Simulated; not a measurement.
# Magnetic order in a calculation of ZrMnF₆

ZrMnF₆ (space group Fm3̄m, No. 225). Collinear spins, LDA+U. Red arrows stand for moments up, blue ones for moments down; the arrows' direction in space is only a way to draw them. Other atoms are drawn small. Thin lines mark a cell that repeats in the calculation.

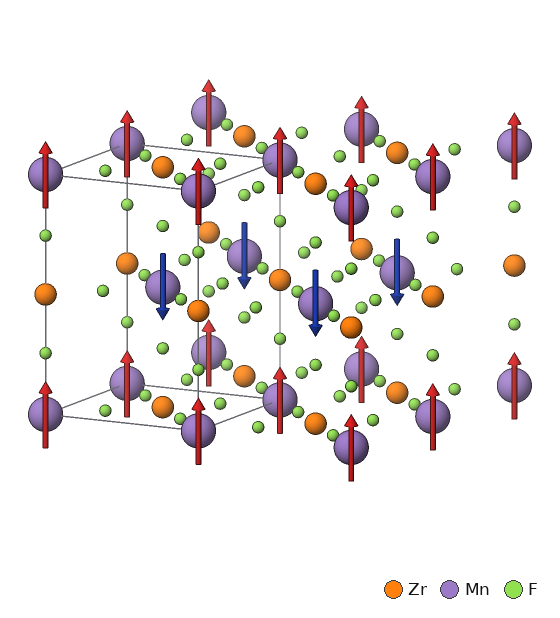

The Mn atoms carry 4.21 μB each, as the program attributes them to the atoms. Counted once each, as many moments point up as down, so the order is antiferromagnetic; the picture shows some atoms more than once. Seen from any one Mn atom, of the 12 Mn at 5.82 Å, 4 are parallel and 8 antiparallel. One run doesn't tell whether another order has a lower energy.

Measured cost: 20 s on 4 threads of Intel Xeon Platinum 8259CL at 2.50GHz (Skylake/Cascade Lake), shared host (SCF, LDA+U, spin-polarised, ZrMnF6, 16 atoms, k-mesh 6×3×6, cutoff 420 eV).
